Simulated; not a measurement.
# Pt: an energy map of one atom

Aim: for Pt, map the energy of atom 1 (Pt) over a plane.

Computed with an electronic-structure code (DFT PBEsol, scalar-relativistic, plane waves, PAW, unless a step's input says otherwise).

2 further runs of the same task are left out: 2 set aside as unsound or not needed. Runs told in other sessions of the task aren't counted.

### Step 1. The structure to begin with

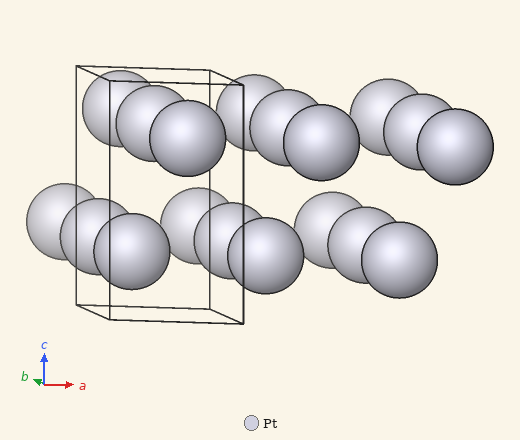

The starting structure, seen slightly off an axis (platinum light grey). 3×3×1 cells are drawn.

As a file:

```xyz
2
Lattice="2.7252 0.0000 0.0000 -1.3626 2.3601 0.0000 0.0000 0.0000 4.7068" Properties=species:S:1:pos:R:3 pbc="T T T"
Pt    1.3626    0.7867    3.5301
Pt    0.0000    1.5734    1.1767
```

It goes back to an entry of the Materials Project, which need not be the stable form.

It is the result of an earlier relaxation at this level (volume 15.14 Å³/atom; gap on the mesh: none (metal)).

### Step 2. Zero of energy

Reference values: F = -24767.5333 eV; pressure 0.13 GPa; largest force 0.000 eV/Å; gap on the mesh none (metal). It was computed beforehand with the settings of the runs below.

### Step 3. Next: an energy map of one atom

Atom 1 (Pt) is moved by p along (1.000, 0.000, 0.000) and q along (0.000, 1.000, 0.000) (Å), all else fixed; its images in the other cells move with it. Points alike by symmetry are run once.

### Step 4. At p = -0.450, q = -0.450

input.yaml reads:

```yaml
crystal:
  lattice:
    - [2.7251696203, 0.0, 0.0]
    - [-1.3625848102, 2.3600661208, 0.0]
    - [0.0, 0.0, 4.7068056308]
  atoms:
    - { symbol: Pt, position: [0.4062030185, 0.1426607094, 0.75] }
    - { symbol: Pt, position: [0.3333333333, 0.6666666667, 0.25] }
basis:
  ecutwfc: 420
kpoints:
  mp_grid: { grid: [24, 24, 14] }
hamiltonian:
  xc: pbesol
scf:
  occupations: { method: gaussian, width: 0.15 }
output:
  forces: true
  stress: true
  eigenvalues: true
```

Run with:

```sh
$ dft run input.yaml --threads 2 --pin off --max-ram 5120MiB --backend cpu --events-out ev --progress --plain --runs-dir out
```

Output (excerpt; [...] marks lines left out):

```text
Warning: RAYON_NUM_THREADS=2 ignored (pool sized by the plan → 2); use --threads N
[...]
Pseudopotentials: kind: paw
Pseudopotential: Pt, paw, valence charge 18, recommended cutoff 420 eV (normal), Pt.paw
Functional definition: PBEsol
[...]
Crystal: 2 atoms, lattice volume = 30.272 Å³
Basis set: ecut = 420 eV, 597 PW (Γ), exchange–correlation on 40×40×64 points (8 copies of the dense FFT grid, shifted against one another)
Bands: 22, of which v1, the nominal top of the filled ones, is band 18 counted from 1 (17 counted from 0)
Symmetry: 4 space group operations
Space group: P21/m (ITA 11), of the structure as read, at distance tolerance 3.1e-5 Å
k-points: 2320 of 8064
[...]
SCF iter   1: F=—  HF=-24767.571592 eV  |F-HF|=—  |Δ(HF+E_count)|=         —  Δρ=7.20e-3  dr2=1.14e-2  ethr=1.77e-3  ⟨swp⟩=4.9  Hψ=195145  notcnv=0
[...]
SCF iter   6: F=-24767.570333 eV  HF=-24767.570333 eV  |F-HF|=9.53e-10  |Δ(HF+E_count)|=   2.26e-8  Δρ=5.82e-6  dr2=6.16e-9  ethr=2.78e-10  ⟨swp⟩=4.0  Hψ=167407  notcnv=0
[...]
SCF converged after 6 iterations
Free energy (F): -24767.570333 eV
[...]
E sigma→0 (E₀):  -24767.557167 eV
Entropy (-TS):   -0.026332 eV (-13.166 meV/atom)
Fermi energy:    23.066896 eV
[...]
--- Forces (eV/Å), atoms counted from 1 ---
  atom   1  Pt    -0.33678218     0.38231018     0.00000000
  atom   2  Pt     0.33678218    -0.38231018     0.00000000
[...]
--- Stress (GPa, compression-positive) ---
        0.090160       1.171733       0.000000
        1.171734       0.129836       0.000000
        0.000000       0.000000       5.375566
  P = ⅓ Tr σ = 1.8652 GPa (18.652 kbar)
--- Band table (eV; the first three rows and the last of 2320) ---
  k-point 0: bands = ["-75.4781", "-75.4461", "-29.8623", "-29.5735", "-29.4754", "-29.3862", "-29.3750", "-29.3576", "12.8527", "15.5994", "18.0888", "19.2563", "19.7773", "19.8635", "20.0825", "20.2182", "21.5441", "22.1518", "22.5851", "23.5482", "28.4009", "37.9189"]
[...]
```

Run time: 10 s. Hardware: 2 threads of AMD EPYC 9R45 (Zen 5), shared host; peak memory 1.4 GiB.

### Step 5. Point p = -0.450, q = 0.000

Changes to input.yaml since step 4:

```diff
@@ -6,3 +6,3 @@
   atoms:
-    - { symbol: Pt, position: [0.4062030185, 0.1426607094, 0.75] }
+    - { symbol: Pt, position: [0.5015393305, 0.3333333333, 0.75] }
     - { symbol: Pt, position: [0.3333333333, 0.6666666667, 0.25] }
```

Run with:

```sh
$ dft run input.yaml --threads 2 --pin off --max-ram 5120MiB --backend cpu --events-out ev --progress --plain --runs-dir out
```

Output (excerpt; [...] marks lines left out):

```text
Warning: RAYON_NUM_THREADS=2 ignored (pool sized by the plan → 2); use --threads N
[...]
[... 3 set-up lines as earlier in the session ...]
[...]
Crystal: 2 atoms, lattice volume = 30.272 Å³
Basis set: ecut = 420 eV, 597 PW (Γ), exchange–correlation on 40×40×64 points (8 copies of the dense FFT grid, shifted against one another)
Bands: 22, of which v1, the nominal top of the filled ones, is band 18 counted from 1 (17 counted from 0)
[... 2 set-up lines as earlier in the session ...]
k-points: 2320 of 8064
[...]
SCF iter   1: F=—  HF=-24767.516646 eV  |F-HF|=—  |Δ(HF+E_count)|=         —  Δρ=8.96e-3  dr2=1.49e-2  ethr=1.77e-3  ⟨swp⟩=4.9  Hψ=194393  notcnv=0
[...]
SCF iter   6: F=-24767.514481 eV  HF=-24767.514481 eV  |F-HF|=2.08e-9  |Δ(HF+E_count)|=   2.83e-8  Δρ=6.51e-6  dr2=8.89e-9  ethr=2.78e-10  ⟨swp⟩=4.1  Hψ=169619  notcnv=0
[...]
SCF converged after 6 iterations
Free energy (F): -24767.514481 eV
[...]
E sigma→0 (E₀):  -24767.499409 eV
Entropy (-TS):   -0.030144 eV (-15.072 meV/atom)
Fermi energy:    23.081772 eV
[...]
--- Forces (eV/Å), atoms counted from 1 ---
  atom   1  Pt     0.16183487    -0.44719109     0.00000000
  atom   2  Pt    -0.16183487     0.44719109     0.00000000
[...]
--- Stress (GPa, compression-positive) ---
        1.538399      -0.882851       0.000000
       -0.882852      -1.004925       0.000000
        0.000000       0.000000       6.063481
  P = ⅓ Tr σ = 2.1990 GPa (21.990 kbar)
--- Band table (eV; the first three rows and the last of 2320) ---
  k-point 0: bands = ["-75.4553", "-75.4243", "-29.8238", "-29.5246", "-29.4410", "-29.3894", "-29.3783", "-29.3488", "12.8543", "15.6212", "18.2996", "19.3237", "19.6666", "19.7171", "20.0737", "20.4837", "21.8189", "22.1405", "22.2101", "23.3258", "28.3025", "38.0189"]
[...]
```

Run time: 9.9 s. Hardware: 2 threads of AMD EPYC 9R45 (Zen 5), shared host; peak memory 1.4 GiB.

### Step 6. Point p = -0.450, q = 0.450

Changes to input.yaml since step 5:

```diff
@@ -6,3 +6,3 @@
   atoms:
-    - { symbol: Pt, position: [0.5015393305, 0.3333333333, 0.75] }
+    - { symbol: Pt, position: [0.5968756425, 0.5240059573, 0.75] }
     - { symbol: Pt, position: [0.3333333333, 0.6666666667, 0.25] }
```

Run with:

```sh
$ dft run input.yaml --threads 2 --pin off --max-ram 5120MiB --backend cpu --events-out ev --progress --plain --runs-dir out
```

Output (excerpt; [...] marks lines left out):

```text
Warning: RAYON_NUM_THREADS=2 ignored (pool sized by the plan → 2); use --threads N
[...]
[... 3 set-up lines as earlier in the session ...]
[...]
Crystal: 2 atoms, lattice volume = 30.272 Å³
Basis set: ecut = 420 eV, 597 PW (Γ), exchange–correlation on 40×40×64 points (8 copies of the dense FFT grid, shifted against one another)
Bands: 22, of which v1, the nominal top of the filled ones, is band 18 counted from 1 (17 counted from 0)
[... 2 set-up lines as earlier in the session ...]
k-points: 2320 of 8064
[...]
SCF iter   1: F=—  HF=-24767.372214 eV  |F-HF|=—  |Δ(HF+E_count)|=         —  Δρ=9.13e-3  dr2=1.42e-2  ethr=1.77e-3  ⟨swp⟩=4.9  Hψ=194301  notcnv=0
[...]
SCF iter   6: F=-24767.370348 eV  HF=-24767.370348 eV  |F-HF|=1.22e-9  |Δ(HF+E_count)|=   2.39e-8  Δρ=6.73e-6  dr2=8.13e-9  ethr=2.78e-10  ⟨swp⟩=4.0  Hψ=168240  notcnv=0
[...]
SCF converged after 6 iterations
Free energy (F): -24767.370348 eV
[...]
E sigma→0 (E₀):  -24767.358017 eV
Entropy (-TS):   -0.024662 eV (-12.331 meV/atom)
Fermi energy:    23.110503 eV
[...]
--- Forces (eV/Å), atoms counted from 1 ---
  atom   1  Pt     0.79271026    -0.14240505     0.00000000
  atom   2  Pt    -0.79271026     0.14240505     0.00000000
[...]
--- Stress (GPa, compression-positive) ---
        1.222716      -1.834111       0.000000
       -1.834111      -0.503098       0.000000
        0.000000       0.000000      19.369062
  P = ⅓ Tr σ = 6.6962 GPa (66.962 kbar)
--- Band table (eV; the first three rows and the last of 2320) ---
  k-point 0: bands = ["-75.4731", "-75.4311", "-29.9547", "-29.5109", "-29.4463", "-29.3940", "-29.3578", "-29.3489", "12.8683", "15.7747", "17.8417", "19.4522", "19.5525", "19.7549", "19.9981", "20.7865", "21.3798", "22.1735", "22.5884", "22.7944", "28.5816", "38.4440"]
[...]
```

It took 9.7 s on 2 threads of AMD EPYC 9R45 (Zen 5), shared host; peak memory 1.4 GiB.

### Step 7. At p = 0.000, q = -0.450

Changes to input.yaml since step 6:

```diff
@@ -6,3 +6,3 @@
   atoms:
-    - { symbol: Pt, position: [0.5968756425, 0.5240059573, 0.75] }
+    - { symbol: Pt, position: [0.5713303547, 0.1426607094, 0.75] }
     - { symbol: Pt, position: [0.3333333333, 0.6666666667, 0.25] }
@@ -20 +20,5 @@
   eigenvalues: true
+  write_density: true
+  write_potential: true
+  elf: true
+  volumetric_format: npy
```

Run with:

```sh
$ dft run input.yaml --threads 2 --pin off --max-ram 5120MiB --backend cpu --events-out ev --progress --plain --runs-dir out
```

Output (excerpt; [...] marks lines left out):

```text
[...]
SCF converged after 6 iterations
Free energy (F): -24767.449836 eV
[...]
E sigma→0 (E₀):  -24767.434600 eV
Entropy (-TS):   -0.030472 eV (-15.236 meV/atom)
Fermi energy:    23.095489 eV
[...]
--- Forces (eV/Å), atoms counted from 1 ---
  atom   1  Pt    -0.00000000     0.49361244     0.00000000
  atom   2  Pt     0.00000000    -0.49361244    -0.00000000
[...]
--- Stress (GPa, compression-positive) ---
       -2.049127      -0.000000      -0.000000
       -0.000000       2.819063      -0.000000
       -0.000000      -0.000000      10.187827
  P = ⅓ Tr σ = 3.6526 GPa (36.526 kbar)
--- Band table (eV; the first three rows and the last of 1256) ---
  k-point 0: bands = ["-75.4504", "-75.4167", "-29.8448", "-29.4940", "-29.4212", "-29.3980", "-29.3867", "-29.3376", "12.8592", "15.6725", "18.2606", "19.4076", "19.5792", "19.6287", "20.0752", "20.6968", "21.8080", "22.1390", "22.1531", "23.0810", "28.3423", "38.1583"]
[...]
```

It took 7.4 s on 2 threads of AMD EPYC 9R45 (Zen 5), shared host; peak memory 0.89 GiB.

The maps below are laid out on this run's own conventional cell (a, b, c = 2.725, 4.720, 4.707 Å).

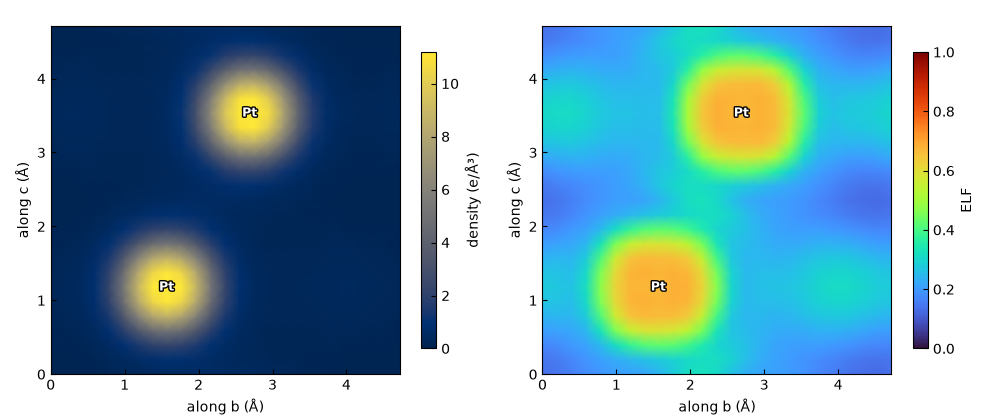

Density (left) and ELF (right) in a lattice plane of the grid's cell (edges 4.72 and 4.71 Å, at 0.000 of the third edge), which holds Pt. Only atoms in the plane are labelled. Both are smooth fields of the valence electrons: close to the nuclei they are not physical.

### Step 8. At p = 0.000, q = 0.450

Changes to input.yaml since step 7:

```diff
@@ -6,3 +6,3 @@
   atoms:
-    - { symbol: Pt, position: [0.5713303547, 0.1426607094, 0.75] }
+    - { symbol: Pt, position: [0.7620029787, 0.5240059573, 0.75] }
     - { symbol: Pt, position: [0.3333333333, 0.6666666667, 0.25] }
@@ -20,5 +20 @@
   eigenvalues: true
-  write_density: true
-  write_potential: true
-  elf: true
-  volumetric_format: npy
```

Run with:

```sh
$ dft run input.yaml --threads 2 --pin off --max-ram 5120MiB --backend cpu --events-out ev --progress --plain --runs-dir out
```

Output (excerpt; [...] marks lines left out):

```text
Warning: RAYON_NUM_THREADS=2 ignored (pool sized by the plan → 2); use --threads N
[...]
[... 3 set-up lines as earlier in the session ...]
[...]
Crystal: 2 atoms, lattice volume = 30.272 Å³
Basis set: ecut = 420 eV, 597 PW (Γ), exchange–correlation on 40×40×64 points (8 copies of the dense FFT grid, shifted against one another)
Bands: 22, of which v1, the nominal top of the filled ones, is band 18 counted from 1 (17 counted from 0)
Symmetry: 8 space group operations
Space group: Cmcm (ITA 63), of the structure as read, at distance tolerance 3.1e-5 Å
k-points: 1256 of 8064
[...]
SCF iter   1: F=—  HF=-24767.587145 eV  |F-HF|=—  |Δ(HF+E_count)|=         —  Δρ=7.59e-3  dr2=1.30e-2  ethr=1.77e-3  ⟨swp⟩=4.9  Hψ=105369  notcnv=0
[...]
SCF iter   6: F=-24767.585502 eV  HF=-24767.585502 eV  |F-HF|=1.96e-9  |Δ(HF+E_count)|=   2.92e-8  Δρ=6.20e-6  dr2=8.05e-9  ethr=2.78e-10  ⟨swp⟩=4.1  Hψ=91657  notcnv=0
[...]
SCF converged after 6 iterations
Free energy (F): -24767.585502 eV
[...]
E sigma→0 (E₀):  -24767.570557 eV
Entropy (-TS):   -0.029890 eV (-14.945 meV/atom)
Fermi energy:    23.079655 eV
[...]
--- Forces (eV/Å), atoms counted from 1 ---
  atom   1  Pt    -0.00000000     0.19782509    -0.00000000
  atom   2  Pt     0.00000000    -0.19782509     0.00000000
[...]
--- Stress (GPa, compression-positive) ---
       -0.419406      -0.000000      -0.000000
       -0.000000       1.275236      -0.000000
       -0.000000      -0.000000       1.252535
  P = ⅓ Tr σ = 0.7028 GPa (7.028 kbar)
--- Band table (eV; the first three rows and the last of 1256) ---
  k-point 0: bands = ["-75.4599", "-75.4316", "-29.8069", "-29.5517", "-29.4575", "-29.3797", "-29.3686", "-29.3634", "12.8495", "15.5725", "18.3363", "19.2612", "19.6903", "19.8859", "20.0493", "20.2929", "21.8403", "22.1334", "22.2494", "23.5571", "28.2625", "37.8806"]
[...]
```

It took 5.5 s on 2 threads of AMD EPYC 9R45 (Zen 5), shared host; peak memory 0.91 GiB.

### Step 9. Point p = -0.450, q = -0.225

Changes to input.yaml since step 8:

```diff
@@ -6,3 +6,3 @@
   atoms:
-    - { symbol: Pt, position: [0.7620029787, 0.5240059573, 0.75] }
+    - { symbol: Pt, position: [0.4538711745, 0.2379970213, 0.75] }
     - { symbol: Pt, position: [0.3333333333, 0.6666666667, 0.25] }
@@ -20 +20,5 @@
   eigenvalues: true
+  write_density: true
+  write_potential: true
+  elf: true
+  volumetric_format: npy
```

Run with:

```sh
$ dft run input.yaml --threads 2 --pin off --max-ram 5120MiB --backend cpu --events-out ev --progress --plain --runs-dir out
```

Output (excerpt; [...] marks lines left out):

```text
[...]
SCF converged after 6 iterations
Free energy (F): -24767.594169 eV
[...]
E sigma→0 (E₀):  -24767.579826 eV
Entropy (-TS):   -0.028687 eV (-14.343 meV/atom)
Fermi energy:    23.075105 eV
[...]
--- Forces (eV/Å), atoms counted from 1 ---
  atom   1  Pt    -0.11348547    -0.17082986     0.00000000
  atom   2  Pt     0.11348547     0.17082986     0.00000000
[...]
--- Stress (GPa, compression-positive) ---
        1.054226       0.805139       0.000000
        0.805139      -0.330189       0.000000
        0.000000       0.000000       1.631504
  P = ⅓ Tr σ = 0.7852 GPa (7.852 kbar)
--- Band table (eV; the first three rows and the last of 2320) ---
  k-point 0: bands = ["-75.4664", "-75.4374", "-29.8210", "-29.5628", "-29.4652", "-29.3805", "-29.3699", "-29.3639", "12.8497", "15.5716", "18.2647", "19.2496", "19.7202", "19.8998", "20.0683", "20.2334", "21.7489", "22.1393", "22.3587", "23.6028", "28.2963", "37.8608"]
[...]
```

Run time: 14 s. Hardware: 2 threads of AMD EPYC 9R45 (Zen 5), shared host; peak memory 1.3 GiB.

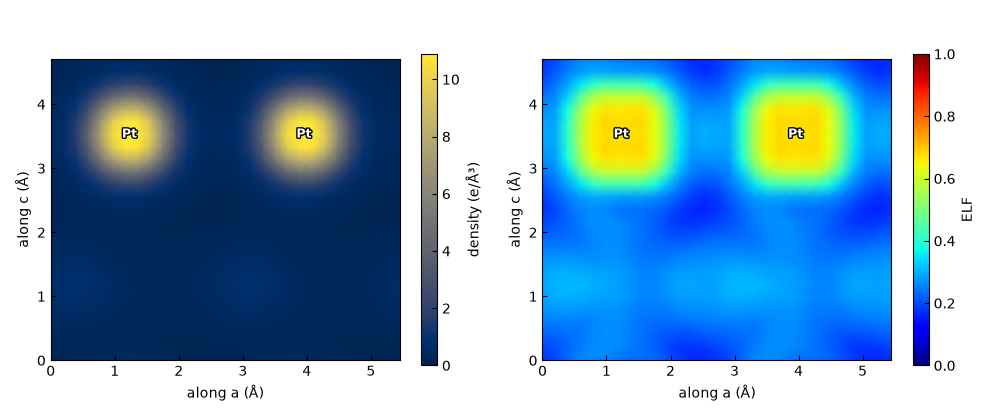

Density (left) and ELF (right) in a lattice plane of the grid's cell (edges 2.73 and 4.71 Å, at 0.238 of the third edge), which holds Pt. Only atoms in the plane are labelled. Both are smooth fields of the valence electrons: close to the nuclei they are not physical.

### Step 10. Point p = -0.450, q = 0.225

Changes to input.yaml since step 9:

```diff
@@ -6,3 +6,3 @@
   atoms:
-    - { symbol: Pt, position: [0.4538711745, 0.2379970213, 0.75] }
+    - { symbol: Pt, position: [0.5492074865, 0.4286696453, 0.75] }
     - { symbol: Pt, position: [0.3333333333, 0.6666666667, 0.25] }
@@ -20,5 +20 @@
   eigenvalues: true
-  write_density: true
-  write_potential: true
-  elf: true
-  volumetric_format: npy
```

Run with:

```sh
$ dft run input.yaml --threads 2 --pin off --max-ram 5120MiB --backend cpu --events-out ev --progress --plain --runs-dir out
```

Output (excerpt; [...] marks lines left out):

```text
[...]
SCF converged after 6 iterations
Free energy (F): -24767.422704 eV
[...]
E sigma→0 (E₀):  -24767.408113 eV
Entropy (-TS):   -0.029182 eV (-14.591 meV/atom)
Fermi energy:    23.103118 eV
[...]
--- Forces (eV/Å), atoms counted from 1 ---
  atom   1  Pt     0.47226024    -0.33270913     0.00000000
  atom   2  Pt    -0.47226024     0.33270913     0.00000000
[...]
--- Stress (GPa, compression-positive) ---
        1.746356      -2.115356       0.000000
       -2.115356      -0.847891       0.000000
        0.000000       0.000000      12.991386
  P = ⅓ Tr σ = 4.6300 GPa (46.300 kbar)
--- Band table (eV; the first three rows and the last of 2320) ---
  k-point 0: bands = ["-75.4565", "-75.4203", "-29.8788", "-29.4961", "-29.4259", "-29.3971", "-29.3784", "-29.3416", "12.8623", "15.7048", "18.1358", "19.4298", "19.5572", "19.6597", "20.0632", "20.7311", "21.6779", "22.1588", "22.2634", "22.9895", "28.4092", "38.2401"]
[...]
```

Wall time 9.9 s (2 threads of AMD EPYC 9R45 (Zen 5), shared host); peak memory 1.4 GiB.

### Step 11. Point p = -0.225, q = -0.450

Changes to input.yaml since step 10:

```diff
@@ -6,3 +6,3 @@
   atoms:
-    - { symbol: Pt, position: [0.5492074865, 0.4286696453, 0.75] }
+    - { symbol: Pt, position: [0.4887666866, 0.1426607094, 0.75] }
     - { symbol: Pt, position: [0.3333333333, 0.6666666667, 0.25] }
```

Run with:

```sh
$ dft run input.yaml --threads 2 --pin off --max-ram 5120MiB --backend cpu --events-out ev --progress --plain --runs-dir out
```

Output (excerpt; [...] marks lines left out):

```text
Warning: RAYON_NUM_THREADS=2 ignored (pool sized by the plan → 2); use --threads N
[...]
[... 3 set-up lines as earlier in the session ...]
[...]
Crystal: 2 atoms, lattice volume = 30.272 Å³
Basis set: ecut = 420 eV, 597 PW (Γ), exchange–correlation on 40×40×64 points (8 copies of the dense FFT grid, shifted against one another)
Bands: 22, of which v1, the nominal top of the filled ones, is band 18 counted from 1 (17 counted from 0)
[... 2 set-up lines as earlier in the session ...]
k-points: 2320 of 8064
[...]
SCF iter   1: F=—  HF=-24767.491555 eV  |F-HF|=—  |Δ(HF+E_count)|=         —  Δρ=9.07e-3  dr2=1.47e-2  ethr=1.77e-3  ⟨swp⟩=4.9  Hψ=194533  notcnv=0
[...]
SCF iter   6: F=-24767.489423 eV  HF=-24767.489423 eV  |F-HF|=1.67e-9  |Δ(HF+E_count)|=   2.72e-8  Δρ=6.51e-6  dr2=8.49e-9  ethr=2.78e-10  ⟨swp⟩=4.1  Hψ=168957  notcnv=0
[...]
SCF converged after 6 iterations
Free energy (F): -24767.489423 eV
[...]
E sigma→0 (E₀):  -24767.475180 eV
Entropy (-TS):   -0.028486 eV (-14.243 meV/atom)
Fermi energy:    23.083378 eV
[...]
--- Forces (eV/Å), atoms counted from 1 ---
  atom   1  Pt    -0.32025646     0.46729085     0.00000000
  atom   2  Pt     0.32025646    -0.46729085     0.00000000
[...]
--- Stress (GPa, compression-positive) ---
       -1.310210       0.580030       0.000000
        0.580031       1.805443       0.000000
        0.000000       0.000000       8.728143
  P = ⅓ Tr σ = 3.0745 GPa (30.745 kbar)
--- Band table (eV; the first three rows and the last of 2320) ---
  k-point 0: bands = ["-75.4605", "-75.4273", "-29.8521", "-29.5249", "-29.4431", "-29.3916", "-29.3737", "-29.3507", "12.8571", "15.6483", "18.1917", "19.3420", "19.6834", "19.6938", "20.0728", "20.5122", "21.7000", "22.1511", "22.3195", "23.2492", "28.3631", "38.0840"]
[...]
```

Run time: 9.9 s. Hardware: 2 threads of AMD EPYC 9R45 (Zen 5), shared host; peak memory 1.4 GiB.

### Step 12. Point p = -0.225, q = 0.000

Changes to input.yaml since step 11:

```diff
@@ -6,3 +6,3 @@
   atoms:
-    - { symbol: Pt, position: [0.4887666866, 0.1426607094, 0.75] }
+    - { symbol: Pt, position: [0.5841029986, 0.3333333333, 0.75] }
     - { symbol: Pt, position: [0.3333333333, 0.6666666667, 0.25] }
```

Run with:

```sh
$ dft run input.yaml --threads 2 --pin off --max-ram 5120MiB --backend cpu --events-out ev --progress --plain --runs-dir out
```

Output (excerpt; [...] marks lines left out):

```text
[...]
SCF converged after 6 iterations
Free energy (F): -24767.533081 eV
[...]
E sigma→0 (E₀):  -24767.515099 eV
Entropy (-TS):   -0.035965 eV (-17.982 meV/atom)
Fermi energy:    23.085656 eV
[...]
--- Forces (eV/Å), atoms counted from 1 ---
  atom   1  Pt     0.01986280    -0.15676011     0.00000000
  atom   2  Pt    -0.01986280     0.15676011     0.00000000
[...]
--- Stress (GPa, compression-positive) ---
        1.063938      -0.685312       0.000000
       -0.685312      -0.357124       0.000000
        0.000000       0.000000       1.137508
  P = ⅓ Tr σ = 0.6148 GPa (6.148 kbar)
--- Band table (eV; the first three rows and the last of 2320) ---
  k-point 0: bands = ["-75.4308", "-75.4047", "-29.7407", "-29.4897", "-29.4182", "-29.4074", "-29.3885", "-29.3245", "12.8490", "15.5816", "18.6869", "19.3436", "19.5273", "19.7398", "19.9756", "20.7006", "21.6493", "22.1337", "22.3420", "23.2196", "28.1408", "37.9962"]
[...]
```

It took 10 s on 2 threads of AMD EPYC 9R45 (Zen 5), shared host; peak memory 1.4 GiB.

(Part 1 of 2 ends here.)
